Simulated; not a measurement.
**Run report: Al63Mo (charge +1), single-point calculation (part 1 of 2)**

System: Al63Mo (defect cell, 64 atoms in the cell, total charge +1).
Method: DFT PBE, scalar-relativistic, plane waves, PAW, spin-polarised.

The structure derives from a Materials Project entry.

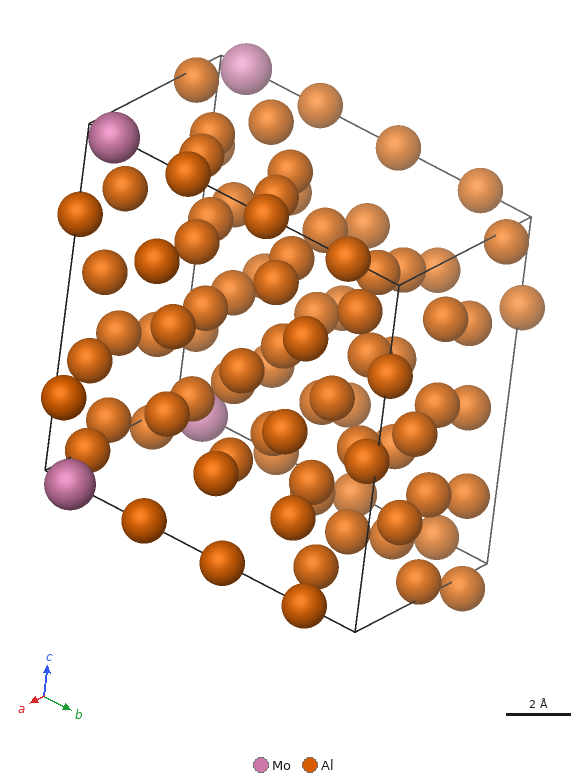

**Figure 1.** The input geometry (spheres-only view of the cell of the calculation, seen slightly off an axis). An atom can appear more than once, as a periodic image.

Input
```yaml
crystal:
  lattice:
    - [-6.364875, 6.364875, 6.364875]
    - [6.364875, -6.364875, 6.364875]
    - [6.364875, 6.364875, -6.364875]
  atoms:
    - { symbol: Mo, position: [0.0035110127, 0.082317208, -0.0012037442], spin: 0.5 }
    - { symbol: Al, position: [0.0230887223, 0.0372149693, 0.2317601325], spin: 0.5 }
    - { symbol: Al, position: [-0.0493744844, -0.0481756348, 0.4607912278] }
    - { symbol: Al, position: [-0.0229016377, -0.0008462594, 0.7336611727], spin: 0.5 }
    - { symbol: Al, position: [0.0033016227, 0.3202724728, 0.0047153429], spin: 0.5 }
    - { symbol: Al, position: [0.0385491256, 0.2869219372, 0.2476463757] }
    - { symbol: Al, position: [0.0713855507, 0.2432158509, 0.4901217964] }
    - { symbol: Al, position: [0.0265411381, 0.2681904881, 0.733599695] }
    - { symbol: Al, position: [-0.0016438292, 0.5711622008, -0.0013578838] }
    - { symbol: Al, position: [-0.0248783702, 0.5091572335, 0.2238007284] }
    - { symbol: Al, position: [0.0354576258, 0.477190416, 0.4998319714] }
    - { symbol: Al, position: [0.0399474935, 0.5219377085, 0.7592965861] }
    - { symbol: Al, position: [0.0001260537, 0.8362790159, -0.0001331872], spin: 0.5 }
    - { symbol: Al, position: [-0.0331528268, 0.7559674447, 0.209396227] }
    - { symbol: Al, position: [-0.0688809485, 0.6849079531, 0.418040189] }
    - { symbol: Al, position: [-0.0188913551, 0.7306146415, 0.7170008083] }
    - { symbol: Al, position: [0.2091949044, 0.0127213199, -0.0245279917], spin: 0.5 }
    - { symbol: Al, position: [0.2772229155, 0.0170554971, 0.2577618015] }
    - { symbol: Al, position: [0.2140216483, -0.0369730946, 0.4748776594] }
    - { symbol: Al, position: [0.1868475218, -0.0762077688, 0.6944452283] }
    - { symbol: Al, position: [0.2159004947, 0.2571943109, -0.0305272584] }
    - { symbol: Al, position: [0.2687380843, 0.2632110186, 0.2350455935], spin: 0.5 }
    - { symbol: Al, position: [0.3052799146, 0.24105772, 0.4876115521] }
    - { symbol: Al, position: [0.2189735376, 0.1775390988, 0.6944952917] }
    - { symbol: Al, position: [0.2501571911, 0.5384308621, 0.0382072329] }
    - { symbol: Al, position: [0.269720579, 0.5388840964, 0.303896785] }
    - { symbol: Al, position: [0.3037388451, 0.5025921033, 0.5466301066] }
    - { symbol: Al, position: [0.2807251437, 0.4867401865, 0.777397758] }
    - { symbol: Al, position: [0.2423384046, 0.7929345689, 0.0291697874] }
    - { symbol: Al, position: [0.2370416892, 0.7639346067, 0.2747092311] }
    - { symbol: Al, position: [0.2294382532, 0.7240454934, 0.5067855143] }
    - { symbol: Al, position: [0.2617772901, 0.731425641, 0.7735101465] }
    - { symbol: Al, position: [0.5140001192, -0.0079862477, 0.0454237956] }
    - { symbol: Al, position: [0.520082502, -0.0087165911, 0.2971386553] }
    - { symbol: Al, position: [0.4865762565, -0.029649303, 0.5397038283] }
    - { symbol: Al, position: [0.4745466327, -0.0422487974, 0.7789748635] }
    - { symbol: Al, position: [0.4174248395, 0.1598741221, -0.0728329602] }
    - { symbol: Al, position: [0.5034627722, 0.2318780437, 0.2163324483] }
    - { symbol: Al, position: [0.5777773708, 0.2652377367, 0.5082350504] }
    - { symbol: Al, position: [0.4869320512, 0.2133766083, 0.7214271308] }
    - { symbol: Al, position: [0.4621782864, 0.4263476393, -0.0473144498] }
    - { symbol: Al, position: [0.4797438807, 0.4815344345, 0.228677263] }
    - { symbol: Al, position: [0.5298326339, 0.498037857, 0.4983385117] }
    - { symbol: Al, position: [0.523292336, 0.4869874738, 0.7435409005] }
    - { symbol: Al, position: [0.4842365627, 0.7470412658, 0.0697991221] }
    - { symbol: Al, position: [0.4905760182, 0.7526520141, 0.3150832913] }
    - { symbol: Al, position: [0.5131187679, 0.7575694002, 0.5901607178] }
    - { symbol: Al, position: [0.5221487303, 0.7521854636, 0.8274485672] }
    - { symbol: Al, position: [0.7703408767, 0.0353294404, 0.028579098], spin: 0.5 }
    - { symbol: Al, position: [0.7705412956, 0.0075046324, 0.2746465149] }
    - { symbol: Al, position: [0.7474844251, 0.0105652381, 0.5263848317] }
    - { symbol: Al, position: [0.7632065841, 0.045829044, 0.7871099274] }
    - { symbol: Al, position: [0.7033991265, 0.242102361, -0.0392712866] }
    - { symbol: Al, position: [0.7801758699, 0.2654047441, 0.2430630574] }
    - { symbol: Al, position: [0.8218613182, 0.2659387164, 0.5034257621] }
    - { symbol: Al, position: [0.7782517255, 0.2890357839, 0.7500813957] }
    - { symbol: Al, position: [0.7243788453, 0.4913436304, -0.0378638116] }
    - { symbol: Al, position: [0.6886752544, 0.4403328362, 0.1736574015] }
    - { symbol: Al, position: [0.7547134753, 0.4656522321, 0.4563719635] }
    - { symbol: Al, position: [0.7897047625, 0.5482167396, 0.7562170567] }
    - { symbol: Al, position: [0.7448661315, 0.7617342679, 0.0267061989] }
    - { symbol: Al, position: [0.698624469, 0.6985575274, 0.2317625952] }
    - { symbol: Al, position: [0.7191248455, 0.7358076392, 0.4960275815] }
    - { symbol: Al, position: [0.771322717, 0.8059723843, 0.7891328792], spin: 0.5 }
magnetization:
  spin_polarized: true
total_charge: 1
basis:
  ecutwfc: 420
  fft_grid_basis: typed
kpoints:
  mp_grid: { grid: [1, 1, 1] }
hamiltonian:
  xc: pbe
  pseudopotentials: { kind: paw }
scf:
  occupations: { method: gaussian, width: 0.05 }
output:
  forces: true
  stress: false
  eigenvalues: true
  bader: true
  write_density: true
  volumetric_format: npy
  populations: true
```

Hardware: 4 threads of Arm Neoverse V1, 112 GiB of memory available, shared host.

Launch command:
```bash
dft run input.yaml --threads 4 --pin off --max-ram 10240MiB --backend cpu --events-out ev --progress --plain --runs-dir out
```

What the program printed
```
Engine: dft, aarch64-unknown-linux-gnu
Pseudopotentials: kind: paw
Pseudopotential: Mo, paw, valence charge 14, recommended cutoff 420 eV (normal), Mo.paw
Pseudopotential: Al, paw, valence charge 3, recommended cutoff 420 eV (normal), Al.paw
Functional definition: PBE
  parameter kappa = 0.804
  parameter beta = 0.06672455060314922
  exchange = pbe_x(kappa = kappa, mu = beta*pi^2/3)
  correlation = pbe_c(beta = beta)
Crystal: 64 atoms, lattice volume = 1031.406 Å³
Basis set: ecut = 420 eV, 20209 PW (Γ), exchange–correlation on 150×150×150 points (8 copies of the dense FFT grid, shifted against one another)
Bands: 168, of which v1, the nominal top of the filled ones, is band 101 counted from 1 (100 counted from 0)
Symmetry: 1 space group operations
Space group: P1 (ITA 1), of the structure as read, at distance tolerance 1.0e-4 Å
Magnetic group: BNS 1.1 (UNI 1), of the structure as read, at distance tolerance 1.0e-4 Å
k-points: 1
Non-local potential: Mo, projectors of the file, l = 0: 3, l = 1: 2, l = 2: 2, l = 3: 1
Non-local potential: Al, projectors of the file, l = 0: 2, l = 1: 2, l = 2: 1
PAW form: soft (Blöchl's): semilocal exchange-correlation on the pseudo side does not see the compensation charge
PAW one-centre angular grid: Mo, 590 points (default); XC on 64 Gauss nodes
PAW one-centre angular grid: Al, 110 points (default); XC on 64 Gauss nodes
Initial density: superposition of atomic densities (chi_scale 0.1, normalization cell, long waves kept (reshape's long-wave potential 0.17 eV rms))
Starting moments: Σ|m| = 4.5 μB on 9 of 64 sites
Initial wavefunctions: pseudopotential atomic-orbital guess
Functional: x = pbe(κ = 0.804, μ = 0.2195149727645171), c = pbe(β = 0.06672455060314922)
SCF iter   1: F=—  HF=-38816.337769 eV  |F-HF|=—  |Δ(HF+E_count)|=         —  Δρ=1.91e-2 (↑1.91e-2 ↓1.61e-2)  dr2=3.09e1  dr2_m=1.53e-1  M=0.116 μB ∫|m|=1.026 μB  β_m=0.30  ethr=3.10e-3  ⟨swp⟩=6.0  Hψ=1486  notcnv=0  defer=10
Mixer restart at iter 1: flushing history
preconditioner: auto → Resta (q_TF=auto, 2.079 Å⁻¹)  ε∞=6.7  [insulator: Δε(μ)=0.116 eV  Ē_g=6.725 eV  σ=0.050 eV  W_gap=0.90  n_scr=140 (ndim 8)  ℏωp=16.1 eV  f_vac=0.000  D(μ)=7.56/eV (n_scr^D=18)  ε∞_Penn≈6.7]
spin=Collinear: Resta preconditioning applied to the charge; magnetization (m = ρ↑ − ρ↓) channel mixes plain (no charge-response kernel on spin).
SCF iter   2: F=—  HF=-38814.813384 eV  |F-HF|=—  |Δ(HF+E_count)|=    1.52e0  Δρ=1.15e-2 (↑1.15e-2 ↓1.08e-2)  dr2=6.54e0  dr2_m=8.41e-2  M=0.076 μB ∫|m|=0.841 μB  β_m=0.44  ethr=3.10e-3  ⟨swp⟩=2.5  Hψ=626  notcnv=0  defer=93
SCF iter   3: F=—  HF=-38816.084143 eV  |F-HF|=—  |Δ(HF+E_count)|=    1.27e0  Δρ=5.83e-3 (↑5.44e-3 ↓5.83e-3)  dr2=1.68e0  dr2_m=1.82e-2  M=0.052 μB ∫|m|=0.479 μB  β_m=0.72  ethr=3.10e-3  ⟨swp⟩=1.5  Hψ=338  notcnv=0  defer=98
SCF iter   4: F=—  HF=-38816.466466 eV  |F-HF|=—  |Δ(HF+E_count)|=   3.82e-1  Δρ=1.04e-3 (↑1.04e-3 ↓1.02e-3)  dr2=2.04e-1  dr2_m=1.60e-4  M=0.006 μB ∫|m|=0.109 μB  β_m=0.72  ethr=8.30e-4  ⟨swp⟩=2.0  Hψ=417  notcnv=0  defer=98
SCF iter   5: F=—  HF=-38816.448490 eV  |F-HF|=—  |Δ(HF+E_count)|=   1.80e-2  Δρ=3.73e-4 (↑3.45e-4 ↓3.73e-4)  dr2=3.82e-2  dr2_m=4.17e-5  M=0.000 μB ∫|m|=0.063 μB  β_m=0.70  ethr=1.01e-4  ⟨swp⟩=1.0  Hψ=388  notcnv=0  defer=98
SCF iter   6: F=—  HF=-38816.450128 eV  |F-HF|=—  |Δ(HF+E_count)|=   1.64e-3  Δρ=1.00e-4 (↑8.89e-5 ↓1.00e-4)  dr2=1.25e-3  dr2_m=1.23e-5  M=0.000 μB ∫|m|=0.041 μB  β_m=0.78  ethr=1.89e-5  ⟨swp⟩=2.0  Hψ=343  notcnv=0  defer=98
SCF iter   7: F=—  HF=-38816.450995 eV  |F-HF|=—  |Δ(HF+E_count)|=   8.67e-4  Δρ=3.93e-5 (↑3.93e-5 ↓3.42e-5)  dr2=4.46e-4  dr2_m=1.95e-6  M=0.001 μB ∫|m|=0.025 μB  β_m=0.72  ethr=6.18e-7  ⟨swp⟩=2.0  Hψ=419  notcnv=0  defer=98
SCF iter   8: F=—  HF=-38816.450973 eV  |F-HF|=—  |Δ(HF+E_count)|=   2.20e-5  Δρ=1.56e-5 (↑1.56e-5 ↓1.20e-5)  dr2=2.56e-5  dr2_m=8.38e-7  M=0.001 μB ∫|m|=0.018 μB  β_m=0.73  ethr=2.21e-7  ⟨swp⟩=1.0  Hψ=336  notcnv=0  defer=98
SCF iter   9: F=—  HF=-38816.450989 eV  |F-HF|=—  |Δ(HF+E_count)|=   1.65e-5  Δρ=7.36e-6 (↑7.15e-6 ↓7.36e-6)  dr2=2.07e-6  dr2_m=3.44e-7  M=0.001 μB ∫|m|=0.013 μB  β_m=0.76  ethr=1.27e-8  ⟨swp⟩=2.0  Hψ=385  notcnv=0  defer=98
SCF iter  10: F=—  HF=-38816.450990 eV  |F-HF|=—  |Δ(HF+E_count)|=   9.42e-7  Δρ=4.45e-6 (↑4.45e-6 ↓4.11e-6)  dr2=4.90e-7  dr2_m=1.55e-7  M=0.000 μB ∫|m|=0.010 μB  β_m=0.84  ethr=1.02e-9  ⟨swp⟩=2.0  Hψ=537  notcnv=0  defer=98
SCF iter  11: F=—  HF=-38816.450991 eV  |F-HF|=—  |Δ(HF+E_count)|=   7.33e-7  Δρ=2.74e-6 (↑2.74e-6 ↓2.43e-6)  dr2=2.72e-7  dr2_m=5.71e-8  M=0.000 μB ∫|m|=0.006 μB  β_m=0.87  ethr=2.43e-10  ⟨swp⟩=2.0  Hψ=530  notcnv=0  defer=98
SCF iter  12: F=—  HF=-38816.450991 eV  |F-HF|=—  |Δ(HF+E_count)|=   2.95e-7  Δρ=1.60e-6 (↑1.54e-6 ↓1.60e-6)  dr2=8.64e-8  dr2_m=2.00e-8  M=0.000 μB ∫|m|=0.004 μB  β_m=0.87  ethr=1.34e-10  ⟨swp⟩=2.5  Hψ=531  notcnv=0  defer=98
SCF iter  13: F=—  HF=-38816.450991 eV  |F-HF|=—  |Δ(HF+E_count)|=   1.24e-7  Δρ=9.25e-7 (↑8.48e-7 ↓9.25e-7)  dr2=3.79e-8  dr2_m=6.14e-9  M=0.000 μB ∫|m|=0.002 μB  β_m=0.80  ethr=4.28e-11  ⟨swp⟩=2.0  Hψ=536  notcnv=0  defer=98
SCF iter  14: F=—  HF=-38816.450991 eV  |F-HF|=—  |Δ(HF+E_count)|=   4.71e-8  Δρ=4.55e-7 (↑4.55e-7 ↓4.02e-7)  dr2=8.97e-9  dr2_m=1.50e-9  M=0.000 μB ∫|m|=0.001 μB  β_m=0.80  ethr=1.87e-11  ⟨swp⟩=2.0  Hψ=530  notcnv=0  defer=98
SCF iter  15: F=—  HF=-38816.450992 eV  |F-HF|=—  |Δ(HF+E_count)|=   1.02e-8  Δρ=2.69e-7 (↑2.51e-7 ↓2.69e-7)  dr2=8.73e-10  dr2_m=6.10e-10  M=0.000 μB ∫|m|=0.001 μB  β_m=0.90  ethr=4.44e-12  ⟨swp⟩=11.0  Hψ=1844  notcnv=0
SCF iter  16: F=—  HF=-38816.450992 eV  |F-HF|=—  |Δ(HF+E_count)|=   4.45e-9  Δρ=1.51e-7 (↑1.50e-7 ↓1.51e-7)  dr2=3.02e-10  dr2_m=2.05e-10  M=0.000 μB ∫|m|=0.001 μB  β_m=0.95  ethr=1.00e-12  ⟨swp⟩=2.0  Hψ=546  notcnv=0
SCF iter  17: F=-38816.450992 eV  HF=-38816.450992 eV  |F-HF|=4.51e-10  |Δ(HF+E_count)|=   1.70e-9  Δρ=9.81e-8 (↑9.81e-8 ↓9.25e-8)  dr2=7.14e-10  dr2_m=7.26e-11  M=0.000 μB ∫|m|=0.000 μB  ethr=1.00e-12  ⟨swp⟩=2.0  Hψ=538  notcnv=0
SCF 1 converged in 17 iterations: F = -38816.450992 eV  dr2 = 7.14e-10
  greatest PAW one-centre occupation: 0.998 electrons in one spin orbital (limit 2), on the Mo atom at site 0 (counted from 0), in its partial waves of l = 0
```

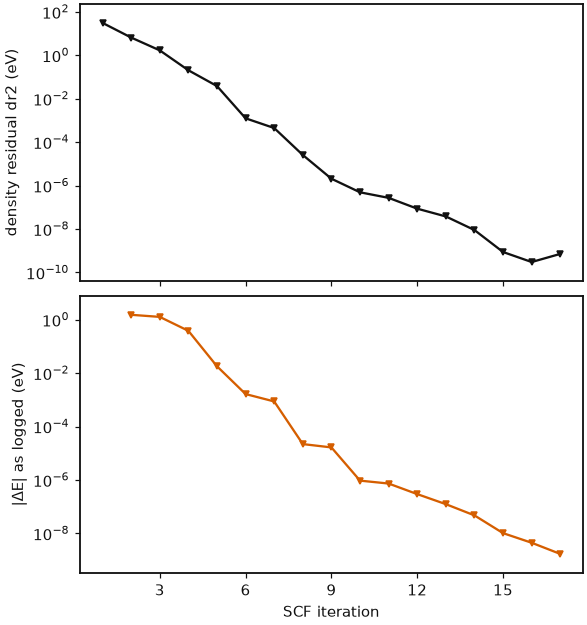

**Figure 2.** Convergence of the self-consistent field: density residual dr2 and size of the energy change against the SCF iteration. The residual comes down, with one marked jump up, by a factor of about 2.5, at step 17.

```
iteration 17: the least curvature of the free energy that was read at this close is 0.217 (0.416 in the run's own bands): not negative
WARN: the starting moments were not kept: the SCF closed with an absolute magnetisation of 3.6e-4 μB, where they sum to 4.5 μB in size (9 sites). That is at most 0.1 of that sum. Measured as dr2_m measures the in/out step, that magnetisation stands 6.8e-10 eV from none, at or under the dr2_threshold of 1.0e-7 eV: it is no larger than a step whose dr2_m would equal this threshold. The system may hold no moment; this SCF shows only that its start led to no more than that. To try another start: raise the starting moments (crystal.atoms[].spin, magnetization.per_species, magnetization.initial_magnetization, or on a non-collinear deck that types none of these the spinor_matrix: blocks that start its atoms; where the total moment is fixed, keep their sum and leave initial_magnetization as it is; typed ones take the place of any that the run laid by itself, positive ones on a crystal's lanthanoids without a Hubbard term where scf.initial_density.shell_occupations: [] is typed) or, if the notice of its spin-set hold's release reads "site moments contracting" or "site moments show no strong build", lengthen the hold (scf.mixing.spin_hold: { on: { confirm: 4 } }). Each may lead to a state that holds a moment. A second SCF, from the converged charge density, with the starting moments and any scf.initial_density.shell_occupations laid on it anew, would have followed, and was not run: the deck does not ask for one (magnetization.retry_lost_moments is false, the default). To let it run, set magnetization.retry_lost_moments: true and run the deck again, where that key's refused combinations let it; where memory then withholds it, that run's warning says so.
SCF converged after 17 iterations
Magnetization: 0.0000 μB (101.0000 up, 101.0000 down)
Absolute magnetization: 0.0004 μB (∫|ρ↑−ρ↓|, with the PAW one-centre terms)
Spin contamination: 0.0000 ħ² per cell (⟨S²⟩ above its minimum at these occupations)
```

The run behind this (64 atoms in its input) took 4.8 min on 4 threads of Arm Neoverse V1. The machine was shared, so the time is rough. The program was a development build.
